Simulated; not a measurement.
# ZrCl (model structure): what the settings do to the optical spectrum

Aim: to see which settings the spectrum of ZrCl (model structure) depends on, and what each costs. The cell was made here by substitution or stacking, whether or not such a phase is known.

Main program and level: unnamed code; DFT, PBE, plane-wave PAW, default files, scalar-relativistic, independent-particle optical response without local fields.

## 1. The starting structure

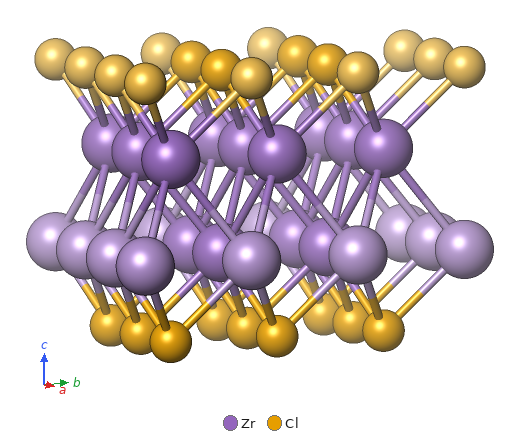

The starting structure, seen from the side, with the c axis up (zirconium purple, chlorine orange). 2×2×1 cells are drawn. Some periodic images of atoms are drawn too.

The cell holds 4 atoms: 2 Zr and 2 Cl. Cell: a = 3.265 Å, b = 3.265 Å, c = 35.786 Å, α = 90.0°, β = 90.0°, γ = 120.0°. All Br replaced by Cl in a single layer of ZrBr. Vacuum lies along c. The height across the vacuum is the one that the program set for its solve, not the one typed.

## 2. Relaxation

Spectra hang on bond lengths, so the cell is first brought to its minimum.

This step: DFT, PBE, plane-wave PAW, default files, scalar-relativistic, relaxation.

input.yaml

```yaml
crystal:
  lattice:
    - [3.2646886, 0.0, 0.0]
    - [-1.63234431, 2.82730327, 0.0]
    - [0.0, 0.0, 22.34130055]
  atoms:
    - { symbol: Zr, position: [0.0, 0.0, 0.55217765] }
    - { symbol: Zr, position: [0.33333333, 0.66666667, 0.44782235] }
    - { symbol: Cl, position: [0.0, 0.0, 0.36587472] }
    - { symbol: Cl, position: [0.33333333, 0.66666667, 0.63412528] }
  periodic: [true, true, false]
kpoints:
  mp_grid: { grid: [9, 9, 1] }
scf:
  occupations: { method: fermi_dirac, width: 0.05 }
hamiltonian:
  xc: pbe
  pseudopotentials: { kind: paw }
output:
  forces: true
  stress: true
relax:
  f_tol: 0.02
  max_steps: 50
  cell: {}
```

Run with:

```sh
> dft run input.yaml --threads 4 --pin off --max-ram 8192MiB --backend cpu --events-out ev --progress --plain --runs-dir out
```

Numbers of over 12 decimals in the logs are rounded to 6 here.

What it wrote:

```text
[...]
cell:  # Å, volume = 348.0792 Å³
    - [3.351323, 5.926713853393542e-9, 0]
    - [-1.675662, 2.902331, 0]
    - [0, 0, 35.786133]
  atoms:
    - { symbol: Zr, position: [2.247011088767043e-17, -1.574771755534842e-17, 0.347309] }
    - { symbol: Zr, position: [0.333333, 0.666667, 0.276992] }
    - { symbol: Cl, position: [1.972280080351077e-17, -1.6483857072106216e-17, 0.226706] }
    - { symbol: Cl, position: [0.333333, 0.666667, 0.397594] }
[key lines of the parts left out:]
SCF converged after 6 iterations
Free energy (F): -10531.666010 eV
Fermi energy:    -4.499384 eV
P = ½ c Tr σ = -0.0062 N/m
```

Elapsed: 6.5 s, on 4 threads of AMD EPYC 9R14 (Zen 4), shared host; peak memory 0.72 GiB.

With the open boundary the program solves in a cell lengthened to 35.8 Å along the normal; volumes below are of that cell.

The steps of the relaxation:

```tsv
step	energy less that of the first step (eV)	largest force component (eV/Å)	volume (Å³)
1	0.0000	1.5665	330.32
2	-0.0837	1.3587	339.87
3	-0.2193	0.1819	345.08
4	-0.2241	0.0174	349.12
5	-0.2244	0.0135	348.08
6*	-0.2248	0.0133	348.08
```

Relaxation steps marked * repeat the geometry before them on a plane-wave basis chosen anew for their cell, so energy and pressure can jump there.

Forces are held to the 12 operations that the run works with; a distortion that breaks them can't arise in this run.

```tsv
cell as run	before	after	change
a (Å)	3.265	3.351	+2.7 %
b (Å)	3.265	3.351	+2.7 %
```

The atoms that moved most (Å, along periodic axes as changes of fractional coordinates times the final cell, across vacuum about the mean position):

```tsv
atom	dx	dy	dz	length
Zr2	0.000	0.000	-0.092	0.092
Zr1	0.000	0.000	0.092	0.092
Cl4	0.000	0.000	0.061	0.061
Cl3	0.000	0.000	-0.061	0.061
```

The relaxed structure:

```xyz
4
Lattice="3.3513 0.0000 0.0000 -1.6757 2.9023 0.0000 0.0000 0.0000 35.7861" Properties=species:S:1:pos:R:3
Zr    0.0000    0.0000   12.4288
Zr    0.0000    1.9349    9.9125
Cl    0.0000    0.0000    8.1129
Cl    0.0000    1.9349   14.2284
```

The relaxation ends with a largest force component of 0.013 eV/Å.

## 3. Spectrum

The spectrum is a sum over vertical transitions between filled and empty bands at the fixed density, so many empty bands are needed.

This step: DFT, PBE, plane-wave PAW, default files, scalar-relativistic, independent-particle optical response without local fields.

input.yaml

```yaml
crystal:
  lattice:
    - [3.3513234838, 5.9e-09, 0.0]
    - [-1.675661747, 2.9023312703, 0.0]
    - [0.0, 0.0, 21.12]
  atoms:
    - { symbol: Zr, position: [0.0, 0.0, 0.5595733213] }
    - { symbol: Zr, position: [0.3333333333, 0.6666666667, 0.4404266787] }
    - { symbol: Cl, position: [0.0, 0.0, 0.3552220113] }
    - { symbol: Cl, position: [0.3333333333, 0.6666666667, 0.6447779887] }
kpoints:
  mp_grid: { grid: [12, 12, 1] }
scf:
  occupations: { method: fermi_dirac, width: 0.05 }
hamiltonian:
  xc: pbe
  pseudopotentials: { kind: paw }
output:
  optics:
    e_range: [0, 10]
    de: 0.05
    sigma: 0.1
    drude_damping: 0.03
    nscf_kmesh: { grid: [21, 21, 1] }
    bands: { spectra_wanted_up_to: 10 }
```

What it wrote:

```text
[...]
Crystal: 4 atoms, lattice volume = 205.427 Å³
Basis set: ecut = 420 eV, 4043 PW (Γ)
Bands: 23, of which v1, the nominal top of the filled ones, is band 19 counted from 1 (18 counted from 0)
[...]
k-points: 19 of 144
[...]
SCF 1 converged in 10 iterations: F = -10531.666442 eV  dr2 = 9.36e-12
[...]
SCF converged after 10 iterations
Free energy (F): -10531.666442 eV
[...]
Fermi energy:    1.901837 eV
[...]
(head of the table of spectra)
# intraband_term = drude
# n_periodic_directions = 2
# eps1_interband_at_0(xx yy zz xy xz yz) = 29.887285 29.887285 7.027432 0.000000 0.000000 -0.000000
# eps1_interband_at_0_completed(xx yy zz) = 29.914728 29.914728 7.051556
# k_sum = mesh_cells
# eps2_relative_error = 0.0041
# drude_weight_relative_error = 0.0057
# eps1_interband_at_0_relative_error = 0.0072
# f_sum_interband_n_eff(xx yy zz) = 29.015851 29.015851 29.791398
# f_sum_interband_n_eff_momentum_only(xx yy zz) = 31.250507 31.250507 32.123120
# fermi_ev = 1.896754
# fermi_mp_grid = 21 21 1
# fermi_mp_shift = 0 0 0
# occupation_method = fermi_dirac
# smearing_width_ev = 5e-2
# drude_damping_ev = 3e-2
# drude_plasma_energy_squared_ev2(xx yy zz xy xz yz) = 3.187317 3.187317 0.000000 -0.000000 0.000000 0.000000
# drude_plasma_energy_ev(xx yy zz) = 1.785306 1.785306 0.000000
# f_sum_intraband_n_eff(xx yy zz) = 0.474863 0.474863 0.000000
# f_sum_n_eff(xx yy zz) = 29.490714 29.490714 29.791398 of n_electrons = 38.000000
```

Wall time 29 s (4 threads); peak memory 1.5 GiB; 1.9 min of CPU time.

Read-outs, printed or worked out from the files:

```
strongest absorbance peak                           : 7.969 eV
peak absorbance                                     : 17.34 %
bands summed                                        : 56
spectra valid up to                                 : 15.50 eV
program's estimate of the k-sum error in Im epsilon : 0.41 %
electrons in the f-sum                              : 29.49
```

The absorbance of the free sheet, E ∥ x or y has structure finer than the step of the table below, so its rows give means over 0.5 eV, whole bins alone (the curve runs from 0.3 to 10 eV). Peaks (eV: height): 1.10: 12.6, 1.85: 16.9, 4.20: 16.9, 5.60: 13.5, 7.50: 16.1, 7.95: 17.3, 8.70: 16.5.

Table of absorbance of the free sheet, E ∥ x or y by photon energy; means over each step:

```tsv
photon energy (eV)	absorbance of the free sheet, E ∥ x or y (%)
1.0	9.52
1.5	10.3
2.0	12.3
2.5	6.32
3.0	6.29
3.5	5.20
4.0	12.9
4.5	12.8
5.0	11.1
5.5	12.4
6.0	5.51
6.5	5.19
7.0	9.63
7.5	14.8
8.0	15.2
8.5	14.4
9.0	14.1
9.5	10.3
```

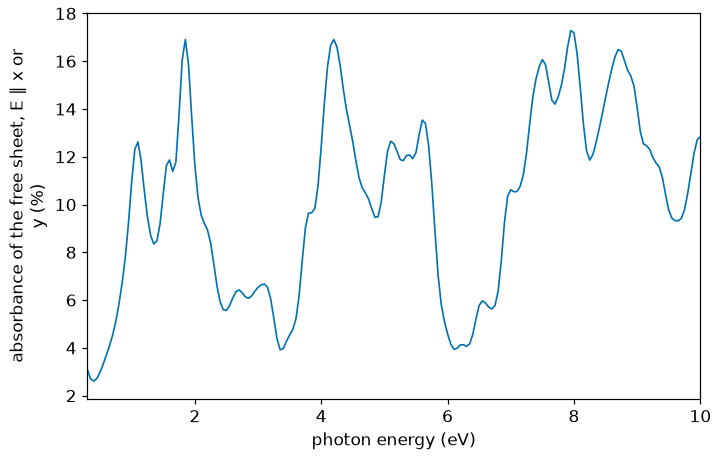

Absorbance of the free sheet, E ∥ x or y against photon energy.

## 4. Open boundary along the normal

Images of the sheet along the normal can still act on each other, so their distance or their coupling is changed.

input.yaml: that of step 3 with these lines changed.

```diff
@@ -10,2 +10,3 @@
     - { symbol: Cl, position: [0.3333333333, 0.6666666667, 0.6447779887] }
+  periodic: [true, true, false]
 kpoints:
```

What it wrote:

```text
[...]
Crystal: 4 atoms, lattice volume = 350.459 Å³
Basis set: ecut = 420 eV, 6937 PW (Γ)
Bands: 23, of which v1, the nominal top of the filled ones, is band 19 counted from 1 (18 counted from 0)
[...]
k-points: 19 of 144
[...]
SCF 1 converged in 11 iterations: F = -10531.666478 eV  dr2 = 9.32e-13
[...]
SCF converged after 11 iterations
Free energy (F): -10531.666478 eV
[...]
Fermi energy:    -4.469199 eV
[...]
(head of the table of spectra)
# intraband_term = drude
# n_periodic_directions = 2
[...]
# eps1_interband_at_0_completed(xx yy zz) = 17.950087 17.950087 4.547602
# k_sum = mesh_cells
# eps2_relative_error = 0.0040
# drude_weight_relative_error = 0.0055
# eps1_interband_at_0_relative_error = 0.0071
# f_sum_interband_n_eff(xx yy zz) = 29.230172 29.230172 29.975236
# f_sum_interband_n_eff_momentum_only(xx yy zz) = 31.547846 31.547846 32.376395
# fermi_ev = -4.474280
# fermi_mp_grid = 21 21 1
# fermi_mp_shift = 0 0 0
# occupation_method = fermi_dirac
# smearing_width_ev = 5e-2
# drude_damping_ev = 3e-2
[...]
# drude_plasma_energy_ev(xx yy zz) = 1.366851 1.366851 0.000000
# f_sum_intraband_n_eff(xx yy zz) = 0.474860 0.474860 0.000000
# f_sum_n_eff(xx yy zz) = 29.705032 29.705032 29.975236 of n_electrons = 38.000000
```

The job ended after 55 s (4 threads; peak memory 2 GiB; 3.4 min of CPU time).

Read-outs, printed or worked out from the files:

| Quantity | Value |
| --- | --- |
| strongest absorbance peak | 7.967 eV |
| peak absorbance | 17.29 % |
| bands summed | 66 |
| spectra valid up to | 15.82 eV |
| program's estimate of the k-sum error in Im epsilon | 0.4 % |
| electrons in the f-sum | 29.71 |

The absorbance of the free sheet has structure finer than the step of the table below, so its rows give means over 0.5 eV, whole bins alone (the curve runs from 0.3 to 10 eV). Peaks (eV: height): base run 1.10: 12.6, 1.85: 16.9, 4.20: 16.9, 5.60: 13.5, 7.50: 16.1, 7.95: 17.3, 8.70: 16.5; open boundary along the normal 1.10: 12.6, 1.85: 16.9, 4.20: 16.9, 5.60: 13.5, 7.50: 16.0, 7.95: 17.3, 8.75: 16.5.

The runs together. Table of absorbance of the free sheet by photon energy; means over each step:

```tsv
photon energy (eV)	base run (%)	open boundary along the normal (%)
1.0	9.52	9.52
1.5	10.3	10.3
2.0	12.3	12.3
2.5	6.32	6.32
3.0	6.29	6.29
3.5	5.20	5.20
4.0	12.9	12.9
4.5	12.8	12.8
5.0	11.1	11.1
5.5	12.4	12.4
6.0	5.51	5.51
6.5	5.19	5.19
7.0	9.63	9.63
7.5	14.8	14.8
8.0	15.2	15.3
8.5	14.4	14.2
9.0	14.1	14.2
9.5	10.3	10.5
```

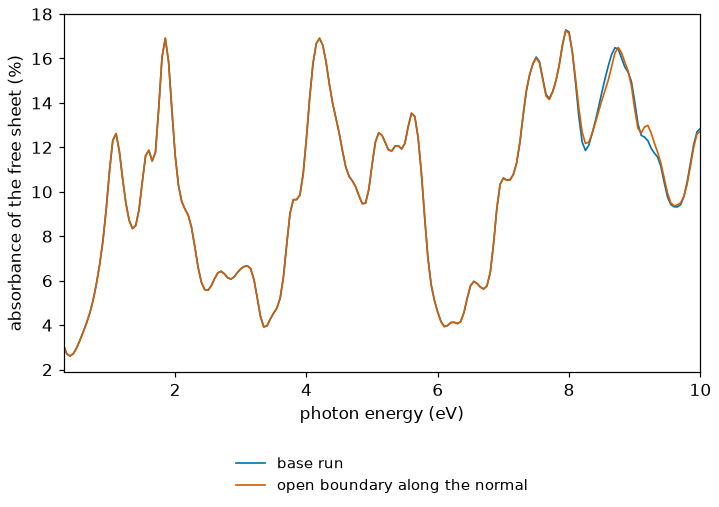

Absorbance of the free sheet, plotted against photon energy.

The strongest peak stays at 7.97 eV, at 1.9 times the base run's time.

## 5. Biaxial strain, x -2.0 %, y -2.0 %

How does the response follow a deformation of the cell?

input.yaml, the sections that differ from step 4:

```yaml
crystal:
  lattice:
    - [3.2842970141, 5.8e-09, 0.0]
    - [-1.6421485121, 2.8442846449, 0.0]
    - [0.0, 0.0, 21.12]
  atoms:
    - { symbol: Zr, position: [0.0, 0.0, 0.5595733213] }
    - { symbol: Zr, position: [0.3333333333, 0.6666666667, 0.4404266787] }
    - { symbol: Cl, position: [0.0, 0.0, 0.3552220113] }
    - { symbol: Cl, position: [0.3333333333, 0.6666666667, 0.6447779887] }
output:
  optics:
    e_range: [0, 10]
    de: 0.05
    sigma: 0.1
    drude_damping: 0.03
    nscf_kmesh: { grid: [24, 24, 1] }
    bands: { spectra_wanted_up_to: 10 }
# kpoints, scf, hamiltonian: as in step 4
```

What it wrote:

```text
[...]
Crystal: 4 atoms, lattice volume = 197.292 Å³
Basis set: ecut = 420 eV, 3947 PW (Γ)
Bands: 23, of which v1, the nominal top of the filled ones, is band 19 counted from 1 (18 counted from 0)
[...]
k-points: 19 of 144
[...]
SCF 1 converged in 10 iterations: F = -10531.621041 eV  dr2 = 8.69e-12
[...]
SCF converged after 10 iterations
Free energy (F): -10531.621041 eV
[...]
Fermi energy:    2.152101 eV
[...]
(head of the table of spectra)
# intraband_term = drude
# n_periodic_directions = 2
[...]
# eps1_interband_at_0_completed(xx yy zz) = 37.462288 37.462288 6.910645
# k_sum = mesh_cells
# eps2_relative_error = 0.0018
# drude_weight_relative_error = 0.0051
# eps1_interband_at_0_relative_error = 0.0150
# f_sum_interband_n_eff(xx yy zz) = 29.024670 29.024670 29.839878
# f_sum_interband_n_eff_momentum_only(xx yy zz) = 31.282896 31.282896 32.208834
# fermi_ev = 2.144030
# fermi_mp_grid = 24 24 1
# fermi_mp_shift = 0 0 0
# occupation_method = fermi_dirac
# smearing_width_ev = 5e-2
# drude_damping_ev = 3e-2
[...]
# drude_plasma_energy_ev(xx yy zz) = 1.895985 1.895985 0.000000
# f_sum_intraband_n_eff(xx yy zz) = 0.514357 0.514357 0.000000
# f_sum_n_eff(xx yy zz) = 29.539027 29.539027 29.839878 of n_electrons = 38.000000
```

The job ended after 32 s (4 threads; peak memory 1.7 GiB; 2.1 min of CPU time).

Read-outs, printed or worked out from the files:

```
strongest absorbance peak                           : 8.201 eV
peak absorbance                                     : 18.81 %
bands summed                                        : 55
spectra valid up to                                 : 15.32 eV
program's estimate of the k-sum error in Im epsilon : 0.18 %
electrons in the f-sum                              : 29.54
```

The atoms keep their fractional positions in the strained cell; they aren't relaxed.

The absorbance of the free sheet has structure finer than the step of the table below, so its rows give means over 0.5 eV, whole bins alone (the curve runs from 0.3 to 10 eV). Peaks (eV: height): base run 1.10: 12.6, 1.85: 16.9, 4.20: 16.9, 5.60: 13.5, 7.50: 16.1, 7.95: 17.3, 8.70: 16.5; biaxial strain, x -2.0 %, y -2.0 % 1.15: 12.9, 1.90: 16.7, 4.35: 16.6, 5.55: 13.8, 8.20: 18.8, 8.95: 17.4.

The runs together. Table of absorbance of the free sheet by photon energy; means over each step:

```tsv
photon energy (eV)	base run (%)	biaxial strain, x -2.0 %, y -2.0 % (%)
1.0	9.52	9.29
1.5	10.3	11.1
2.0	12.3	12.9
2.5	6.32	6.64
3.0	6.29	6.67
3.5	5.20	6.07
4.0	12.9	11.5
4.5	12.8	14.4
5.0	11.1	10.6
5.5	12.4	12.5
6.0	5.51	8.81
6.5	5.19	4.97
7.0	9.63	8.35
7.5	14.8	12.7
8.0	15.2	16.5
8.5	14.4	14.1
9.0	14.1	15.8
9.5	10.3	12.4
```

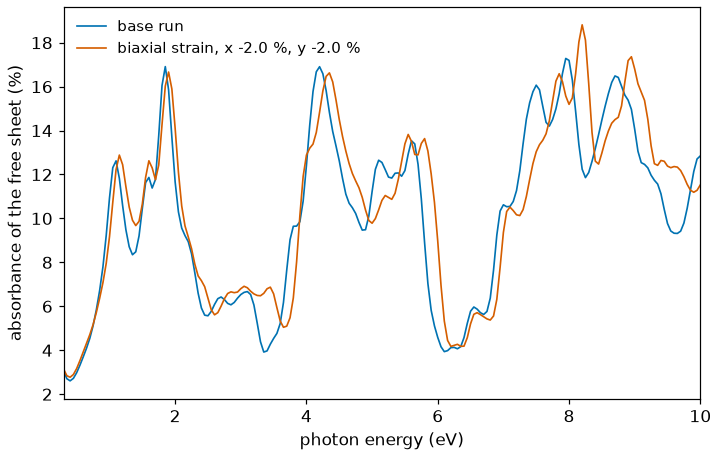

Absorbance of the free sheet against photon energy.

The strongest peak goes from 7.97 to 8.20 eV, at about the same cost.

## 6. One more variant

In this try the input is made faulty on purpose, to show what that does.

input.yaml: that of step 5 with these lines changed.

```diff
@@ -2,4 +2,4 @@
   lattice:
-    - [3.2842970141, 5.8e-09, 0.0]
-    - [-1.6421485121, 2.8442846449, 0.0]
+    - [3.3513234838, 5.9e-09, 0.0]
+    - [-1.675661747, 2.9023312703, 0.0]
     - [0.0, 0.0, 21.12]
@@ -14,2 +14,3 @@
   occupations: { method: fermi_dirac, width: 0.05 }
+  max_iter: 60
 hamiltonian:
@@ -23,3 +24,4 @@
     drude_damping: 0.03
-    nscf_kmesh: { grid: [24, 24, 1] }
+    nscf_kmesh: { grid: [1, 1, 1] }
     bands: { spectra_wanted_up_to: 10 }
+    kdotp_interpolation: "off"
```

What it wrote:

```text
[...]
Crystal: 4 atoms, lattice volume = 205.427 Å³
Basis set: ecut = 420 eV, 4043 PW (Γ)
Bands: 23, of which v1, the nominal top of the filled ones, is band 19 counted from 1 (18 counted from 0)
Symmetry: 12 space group operations
[...]
k-points: 19 of 144
[...]
SCF iter   1: F=—  HF=-10531.663562 eV  |F-HF|=—  |Δ(HF+E_count)|=         —  Δρ=2.47e-3  dr2=3.15e-2  ethr=1.77e-3  ⟨swp⟩=6.1  Hψ=2181  notcnv=0
[...]
SCF iter  10: F=-10531.666442 eV  HF=-10531.666442 eV  |F-HF|=1.46e-11  |Δ(HF+E_count)|=  4.18e-11  Δρ=5.87e-8  dr2=9.36e-12  ethr=1.00e-12  ⟨swp⟩=2.6  Hψ=1653  notcnv=0
SCF 1 converged in 10 iterations: F = -10531.666442 eV  dr2 = 9.36e-12
[...]
NSCF: frozen V_eff on 1 k-points
WARN: output.optics: on 2 of the rows wanted, those up to 10.000 eV, the interband eps1 + i eps2 is not bounded in the bands left out, and is left empty along some axis. In full: what the bands over the 56 summed would add to the interband eps1 and eps2 is held between a lower and an upper bound (11 Lanczos steps). eps1_interband and eps2_interband are given on every row as the summed bands alone make them. Along an axis, on a row where the two bounds hold the interband eps1 + i eps2 to 0.5 % of its modulus, its cells (eps1_interband_completed, eps2_interband_completed) are given (a cell that is left empty reads nan in the table and null in the record). [rest of the remark cut]
SCF converged after 10 iterations
Free energy (F): -10531.666442 eV
[...]
Internal energy: -10531.645356 eV  (E = F + TS)
E sigma→0 (E₀):  -10531.655899 eV
Entropy (-TS):   -0.021087 eV (-5.272 meV/atom)
Fermi energy:    1.901837 eV
[...]
--- Band table (eV; the first three rows and the last of 19) ---
  k-point 0: bands = [... 15 lower, -1.8262, -0.4953, 0.3767, 2.5440, 2.6736, 2.6736, 2.9366, 2.9366]
  k-point 1: bands = [... 15 lower, -1.8715, -0.3911, 0.4616, 2.3868, 2.4753, 2.7202, 3.0164, 3.0863]
  k-point 2: bands = [... 15 lower, -1.9967, -0.2543, 0.6762, 2.0044, 2.0667, 2.9036, 3.2630, 3.4891]
  k-point 18: bands = [... 15 lower, -3.2530, 0.5590, 1.1956, 1.1956, 2.8008, 2.9176, 5.1928, 5.2731]
```

It took 2.2 s on 4 threads; peak memory 0.57 GiB; 6.9 s of CPU time.

Reading the cycles: dr2 is the Hartree energy of the density residual (eV), the measure of convergence; HF is the Harris–Foulkes estimate of the energy, which meets the free energy F at convergence.

The run finished. A setting was moved off its sound value on purpose, so it serves as a test and not as the result.

The fault put into the input: one k-point with the interpolation off (output.optics.kdotp_interpolation = "off" and output.optics.nscf_kmesh.grid = [1, 1, 1]).

The cure is to go back to the base run's input.

[end of part 1 of 2]

[Logs are printed without paths, hosts, clocks, repeated set-up lines and the standing remarks that a program may print on its own settings, such as how far it seeks lower states.]

[Hosts, paths, dates, database ids (printed as entryN), source tags and the programs' standing remarks are cut or masked in the printed files.]
